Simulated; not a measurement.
# Geometry relaxation, with input and output: C3H4Si (part 1 of 2)

The run: geometry relaxation of C3H4Si. Method and program: RKS PBE-D4/def2-SVP.

Figures and captions count atoms from 1; the log counts them from 0 in places.

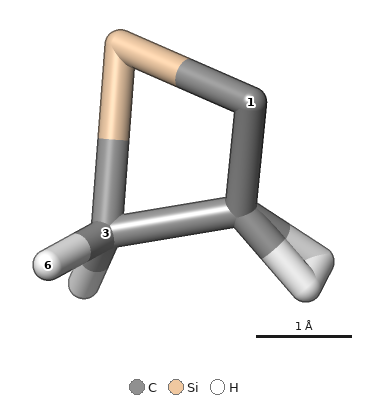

**Figure 1.** The starting structure (stick view, seen at a tilt; atoms are numbered from 1 in the order of the input). Bond lengths as drawn: C–C 1.37 to 1.47 Å, C–H 1.06 to 1.09 Å, C–Si 1.82 to 1.98 Å and H–H 0.48 Å.

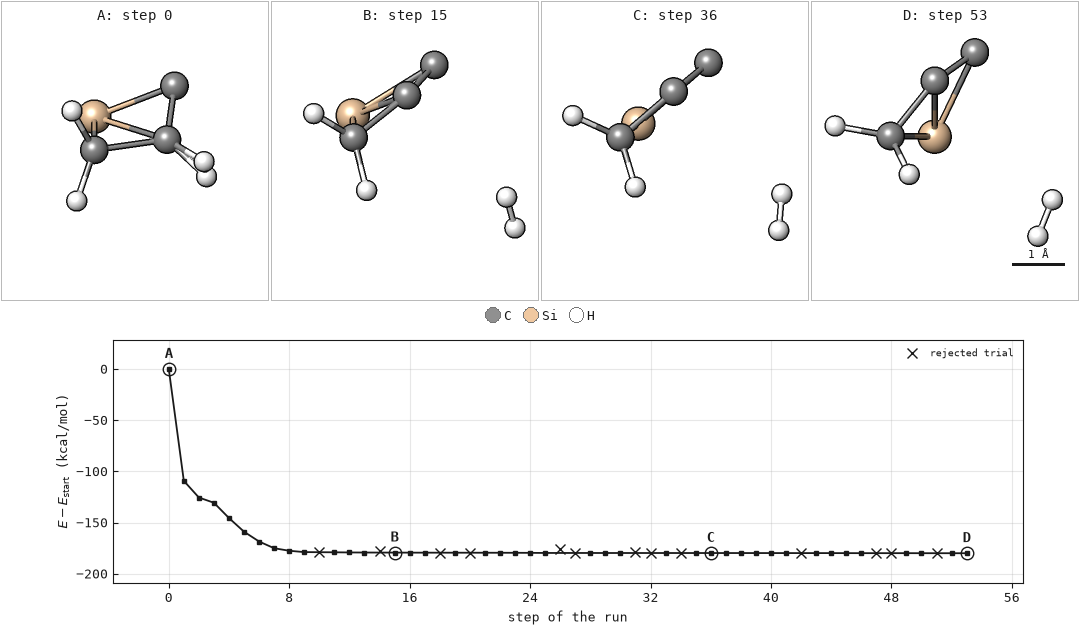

**Figure 2.** Frames of the relaxation (ball-and-stick view, seen at a tilt) above the curves, on which the letters mark them (the first geometry is step 0 here and step 1 in the log).

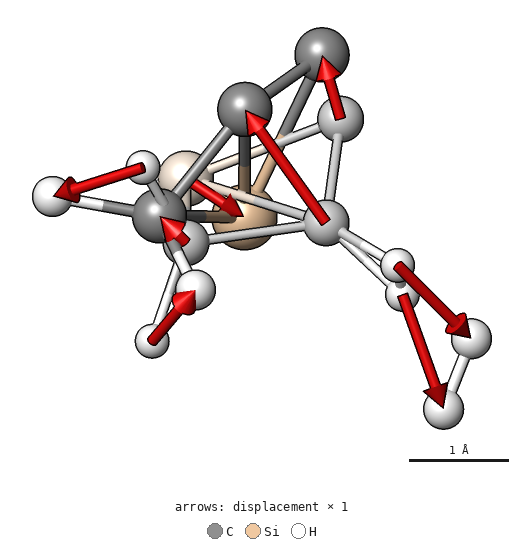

**Figure 3.** Start (faint) and end (solid) with the displacements as red arrows, at true length (ball-and-stick view, seen at a tilt). The two geometries are laid on each other by the best rigid fit. The atom that moves furthest after the best rigid fit is C4 (1.42 Å). Largest moves by element: C 1.42 Å, H 1.24 Å, Si 0.72 Å. Among the contacts that change: C4–H8 1.094 → 3.651 Å, C4–H7 1.060 → 3.272 Å, H7–H8 0.480 → 0.769 Å, Si2–C4 2.167 → 1.910 Å. Bonds break: C4–H7 (1.06 → 3.27 Å), C4–H8 (1.09 → 3.65 Å). Among the angles that change: C1–C4–C3 109.8° → 147.8°, Si2–C1–C4 84.2° → 68.7°, C1–C4–Si2 56.7° → 71.6°. The energy falls by 180.0 kcal/mol in 53 geometry steps. The largest force component goes from 32 to 0.029 eV/Å. The line search rejected the trial steps at points 10, 14, 18, 20, 26, 27, 31, 32 and more (counted from 0) and went back. (Atoms are counted from 1 in the order of the input.)

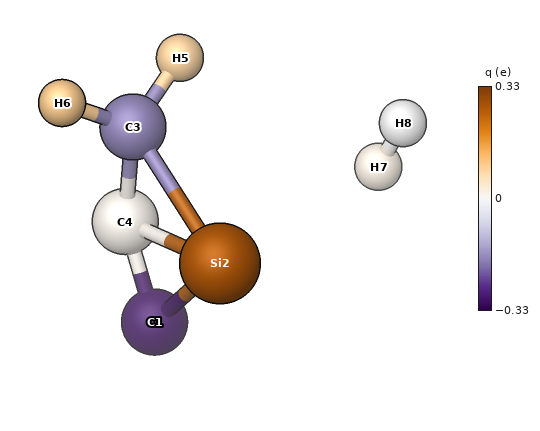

**Figure 4.** Mulliken charges, as the colour of each atom (ball-and-stick view, seen at a tilt; atoms are numbered from 1 in the order of the input). By element: C −0.31 to +0.01, Si +0.27 and H −0.01 to +0.10 e.

The input that produced these results follows, with the program's output.

Input file
```yaml
crystal:
  periodic: [false, false, false]
  atoms:
    - {symbol: C, position_ang: [-1.059022, -0.319136, 0.702093]}
    - {symbol: Si, position_ang: [0.593413, -0.574780, 1.423575]}
    - {symbol: C, position_ang: [0.914951, 0.508778, -0.206249]}
    - {symbol: C, position_ang: [-0.366866, -0.153465, -0.473006]}
    - {symbol: H, position_ang: [1.754266, 0.310632, -0.870330]}
    - {symbol: H, position_ang: [0.832612, 1.561231, 0.047544]}
    - {symbol: H, position_ang: [-0.738725, -0.167077, -1.465546]}
    - {symbol: H, position_ang: [-0.605247, -0.626315, -1.429850]}
basis:
  gaussian: {orbitals: def2-SVP}
hamiltonian: {xc: pbe, dispersion: d4}
relax: {f_tol: 0.03, max_steps: 250}
```

Launch command:
```bash
dft run in.yaml --threads 2 --pin off --events-out ev --progress --plain --max-ram 4352MiB
```

Output
```
Functional definition: PBE
  name "PBE"
  cite "Perdew, Burke & Ernzerhof, Phys. Rev. Lett. 77, 3865 (1996) doi:10.1103/PhysRevLett.77.3865"
  parent pbe
  parameter kappa = 0.804
  parameter beta = 0.06672455060314922
  exchange = pbe_x(kappa = kappa, mu = beta*pi^2/3)
  correlation = pbe_c(beta = beta)
902 factors; their error is unknown
mean field evaluation 1: about -11013.6259 eV, gradient 7.0e1 eV
mean field evaluation 2: about -10931.3130 eV, gradient 1.5e2 eV
mean field evaluation 4: about -11009.4785 eV, gradient 6.4e1 eV
mean field evaluation 8: about -11027.9450 eV, gradient 1.1e0 eV
mean field evaluation 16: about -11027.8878 eV, gradient 2.1e-3 eV
mean field -11027.88777971 eV, -405.2674009334 hartree, gradient 3.6e-5 eV, S^2 0.000000; 1 other end points of the search recorded, 0 dependent functions left out
the calculation of the forces begins
reference -11027.88780901 eV, -405.2674020101 hartree; 18, 18 occupied and 62, 62 virtual orbitals, 902 factors
relax step   1: F+E_penalty+E_count = -11028.06643441 eV  Δ(F+E_penalty+E_count) = +0.000e0 eV  max|allowed force component| = 3.177e1 eV/Å  Δτ_max = 0.0000 Å  (45 SCF iters, accepted)
these checks for a lower state are left out or cut short: starts, cluster_reference, orbital_swaps, neighbouring_geometries, increment
902 factors; their error is unknown
mean field evaluation 32: about -11032.6287 eV, gradient 2.3e-5 eV
mean field -11032.62873627 eV, -405.4416278735 hartree, gradient 2.3e-5 eV, S^2 0.000000; 0 other end points of the search recorded, 0 dependent functions left out
[... from here on the field's lines of each further geometry are left out, up to the last ...]
relax step   2: F+E_penalty+E_count = -11032.80563310 eV  Δ(F+E_penalty+E_count) = -4.739e0 eV  max|allowed force component| = 6.129e0 eV/Å  Δτ_max = 0.1242 Å  (36 SCF iters, accepted)
relax step   3: F+E_penalty+E_count = -11033.51178609 eV  Δ(F+E_penalty+E_count) = -7.062e-1 eV  max|allowed force component| = 2.326e0 eV/Å  Δτ_max = 0.0725 Å  (31 SCF iters, accepted)
relax step   4: F+E_penalty+E_count = -11033.73317102 eV  Δ(F+E_penalty+E_count) = -2.214e-1 eV  max|allowed force component| = 1.847e0 eV/Å  Δτ_max = 0.0750 Å  (31 SCF iters, accepted)
relax step   5: F+E_penalty+E_count = -11034.38072773 eV  Δ(F+E_penalty+E_count) = -6.476e-1 eV  max|allowed force component| = 3.231e0 eV/Å  Δτ_max = 0.1710 Å  (36 SCF iters, accepted)
relax step   6: F+E_penalty+E_count = -11034.95980016 eV  Δ(F+E_penalty+E_count) = -5.791e-1 eV  max|allowed force component| = 2.874e0 eV/Å  Δτ_max = 0.1950 Å  (36 SCF iters, accepted)
relax step   7: F+E_penalty+E_count = -11035.37491426 eV  Δ(F+E_penalty+E_count) = -4.151e-1 eV  max|allowed force component| = 1.354e0 eV/Å  Δτ_max = 0.1996 Å  (36 SCF iters, accepted)
relax step   8: F+E_penalty+E_count = -11035.65963164 eV  Δ(F+E_penalty+E_count) = -2.847e-1 eV  max|allowed force component| = 1.187e0 eV/Å  Δτ_max = 0.1948 Å  (30 SCF iters, accepted)
relax step   9: F+E_penalty+E_count = -11035.76640424 eV  Δ(F+E_penalty+E_count) = -1.068e-1 eV  max|allowed force component| = 7.848e-1 eV/Å  Δτ_max = 0.1998 Å  (30 SCF iters, accepted)
relax step  10: F+E_penalty+E_count = -11035.82334744 eV  Δ(F+E_penalty+E_count) = -5.694e-2 eV  max|allowed force component| = 2.676e-1 eV/Å  Δτ_max = 0.2000 Å  (29 SCF iters, accepted)
relax step  11: F+E_penalty+E_count = -11035.81463607 eV  Δ(F+E_penalty+E_count) = +8.711e-3 eV  max|allowed force component| = 6.818e-1 eV/Å  Δτ_max = 0.1264 Å  (29 SCF iters, rejected (line search))
relax step  12: F+E_penalty+E_count = -11035.83198422 eV  Δ(F+E_penalty+E_count) = -8.637e-3 eV  max|allowed force component| = 1.390e-1 eV/Å  Δτ_max = 0.0616 Å  (30 SCF iters, accepted)
relax step  13: F+E_penalty+E_count = -11035.83834541 eV  Δ(F+E_penalty+E_count) = -6.361e-3 eV  max|allowed force component| = 1.049e-1 eV/Å  Δτ_max = 0.1000 Å  (31 SCF iters, accepted)
relax step  14: F+E_penalty+E_count = -11035.84180086 eV  Δ(F+E_penalty+E_count) = -3.455e-3 eV  max|allowed force component| = 2.961e-1 eV/Å  Δτ_max = 0.1500 Å  (30 SCF iters, accepted)
relax step  15: F+E_penalty+E_count = -11035.78930439 eV  Δ(F+E_penalty+E_count) = +5.250e-2 eV  max|allowed force component| = 1.715e0 eV/Å  Δτ_max = 0.0960 Å  (30 SCF iters, rejected (line search))
relax step  16: F+E_penalty+E_count = -11035.84426088 eV  Δ(F+E_penalty+E_count) = -2.460e-3 eV  max|allowed force component| = 1.520e-1 eV/Å  Δτ_max = 0.0478 Å  (31 SCF iters, accepted)
relax step  17: F+E_penalty+E_count = -11035.84636364 eV  Δ(F+E_penalty+E_count) = -2.103e-3 eV  max|allowed force component| = 1.078e-1 eV/Å  Δτ_max = 0.0643 Å  (31 SCF iters, accepted)
relax step  18: F+E_penalty+E_count = -11035.84736448 eV  Δ(F+E_penalty+E_count) = -1.001e-3 eV  max|allowed force component| = 8.493e-2 eV/Å  Δτ_max = 0.0312 Å  (31 SCF iters, accepted)
relax step  19: F+E_penalty+E_count = -11035.84172225 eV  Δ(F+E_penalty+E_count) = +5.642e-3 eV  max|allowed force component| = 5.593e-1 eV/Å  Δτ_max = 0.0926 Å  (31 SCF iters, rejected (line search))
relax step  20: F+E_penalty+E_count = -11035.84902370 eV  Δ(F+E_penalty+E_count) = -1.659e-3 eV  max|allowed force component| = 1.851e-2 eV/Å  Δτ_max = 0.0463 Å  (31 SCF iters, accepted)
relax step  21: F+E_penalty+E_count = -11035.84666268 eV  Δ(F+E_penalty+E_count) = +2.361e-3 eV  max|allowed force component| = 4.298e-1 eV/Å  Δτ_max = 0.0983 Å  (31 SCF iters, rejected (line search))
relax step  22: F+E_penalty+E_count = -11035.85046065 eV  Δ(F+E_penalty+E_count) = -1.437e-3 eV  max|allowed force component| = 1.091e-1 eV/Å  Δτ_max = 0.0478 Å  (31 SCF iters, accepted)
relax step  23: F+E_penalty+E_count = -11035.85177228 eV  Δ(F+E_penalty+E_count) = -1.312e-3 eV  max|allowed force component| = 1.618e-1 eV/Å  Δτ_max = 0.0492 Å  (31 SCF iters, accepted)
relax step  24: F+E_penalty+E_count = -11035.85292010 eV  Δ(F+E_penalty+E_count) = -1.148e-3 eV  max|allowed force component| = 1.168e-1 eV/Å  Δτ_max = 0.0362 Å  (31 SCF iters, accepted)
relax step  25: F+E_penalty+E_count = -11035.85516136 eV  Δ(F+E_penalty+E_count) = -2.241e-3 eV  max|allowed force component| = 2.074e-1 eV/Å  Δτ_max = 0.1093 Å  (30 SCF iters, accepted)
relax step  26: F+E_penalty+E_count = -11035.85952546 eV  Δ(F+E_penalty+E_count) = -4.364e-3 eV  max|allowed force component| = 6.909e-2 eV/Å  Δτ_max = 0.1688 Å  (30 SCF iters, accepted)
relax step  27: F+E_penalty+E_count = -11035.71158829 eV  Δ(F+E_penalty+E_count) = +1.479e-1 eV  max|allowed force component| = 1.284e0 eV/Å  Δτ_max = 0.1640 Å  (35 SCF iters, rejected (line search))
relax step  28: F+E_penalty+E_count = -11035.85818749 eV  Δ(F+E_penalty+E_count) = +1.338e-3 eV  max|allowed force component| = 1.784e-1 eV/Å  Δτ_max = 0.0810 Å  (30 SCF iters, rejected (line search))
relax step  29: F+E_penalty+E_count = -11035.86047690 eV  Δ(F+E_penalty+E_count) = -9.514e-4 eV  max|allowed force component| = 3.574e-2 eV/Å  Δτ_max = 0.0404 Å  (31 SCF iters, accepted)
relax step  30: F+E_penalty+E_count = -11035.86143945 eV  Δ(F+E_penalty+E_count) = -9.626e-4 eV  max|allowed force component| = 5.154e-2 eV/Å  Δτ_max = 0.0298 Å  (30 SCF iters, accepted)
relax step  31: F+E_penalty+E_count = -11035.86163903 eV  Δ(F+E_penalty+E_count) = -1.996e-4 eV  max|allowed force component| = 7.712e-2 eV/Å  Δτ_max = 0.0129 Å  (32 SCF iters, accepted)
relax step  32: F+E_penalty+E_count = -11035.83692237 eV  Δ(F+E_penalty+E_count) = +2.472e-2 eV  max|allowed force component| = 8.918e-1 eV/Å  Δτ_max = 0.1946 Å  (29 SCF iters, rejected (line search))
relax step  33: F+E_penalty+E_count = -11035.86009555 eV  Δ(F+E_penalty+E_count) = +1.543e-3 eV  max|allowed force component| = 1.550e-1 eV/Å  Δτ_max = 0.0391 Å  (30 SCF iters, rejected (line search))
relax step  34: F+E_penalty+E_count = -11035.86210274 eV  Δ(F+E_penalty+E_count) = -4.637e-4 eV  max|allowed force component| = 1.760e-2 eV/Å  Δτ_max = 0.0192 Å  (30 SCF iters, accepted)
relax step  35: F+E_penalty+E_count = -11035.86162153 eV  Δ(F+E_penalty+E_count) = +4.812e-4 eV  max|allowed force component| = 1.931e-1 eV/Å  Δτ_max = 0.0832 Å  (30 SCF iters, rejected (line search))
relax step  36: F+E_penalty+E_count = -11035.86261862 eV  Δ(F+E_penalty+E_count) = -5.159e-4 eV  max|allowed force component| = 3.688e-2 eV/Å  Δτ_max = 0.0396 Å  (29 SCF iters, accepted)
relax step  37: F+E_penalty+E_count = -11035.86288021 eV  Δ(F+E_penalty+E_count) = -2.616e-4 eV  max|allowed force component| = 7.438e-2 eV/Å  Δτ_max = 0.0488 Å  (29 SCF iters, accepted)
relax step  38: F+E_penalty+E_count = -11035.86308256 eV  Δ(F+E_penalty+E_count) = -2.024e-4 eV  max|allowed force component| = 5.238e-2 eV/Å  Δτ_max = 0.0125 Å  (30 SCF iters, accepted)
relax step  39: F+E_penalty+E_count = -11035.86351090 eV  Δ(F+E_penalty+E_count) = -4.283e-4 eV  max|allowed force component| = 7.753e-2 eV/Å  Δτ_max = 0.0885 Å  (30 SCF iters, accepted)
relax step  40: F+E_penalty+E_count = -11035.86386811 eV  Δ(F+E_penalty+E_count) = -3.572e-4 eV  max|allowed force component| = 6.132e-2 eV/Å  Δτ_max = 0.0110 Å  (32 SCF iters, accepted)
relax step  41: F+E_penalty+E_count = -11035.86426411 eV  Δ(F+E_penalty+E_count) = -3.960e-4 eV  max|allowed force component| = 4.216e-2 eV/Å  Δτ_max = 0.0299 Å  (29 SCF iters, accepted)
relax step  42: F+E_penalty+E_count = -11035.86470597 eV  Δ(F+E_penalty+E_count) = -4.419e-4 eV  max|allowed force component| = 5.861e-2 eV/Å  Δτ_max = 0.0529 Å  (30 SCF iters, accepted)
relax step  43: F+E_penalty+E_count = -11035.86278431 eV  Δ(F+E_penalty+E_count) = +1.922e-3 eV  max|allowed force component| = 2.590e-1 eV/Å  Δτ_max = 0.1439 Å  (31 SCF iters, rejected (line search))
relax step  44: F+E_penalty+E_count = -11035.86551189 eV  Δ(F+E_penalty+E_count) = -8.059e-4 eV  max|allowed force component| = 5.436e-2 eV/Å  Δτ_max = 0.0701 Å  (30 SCF iters, accepted)
```

Run time: the run behind this (8 atoms in its input) needed 54 s of wall time on 2 threads of Arm Neoverse V2. The host was shared, so the time is rough. The program was a development build.
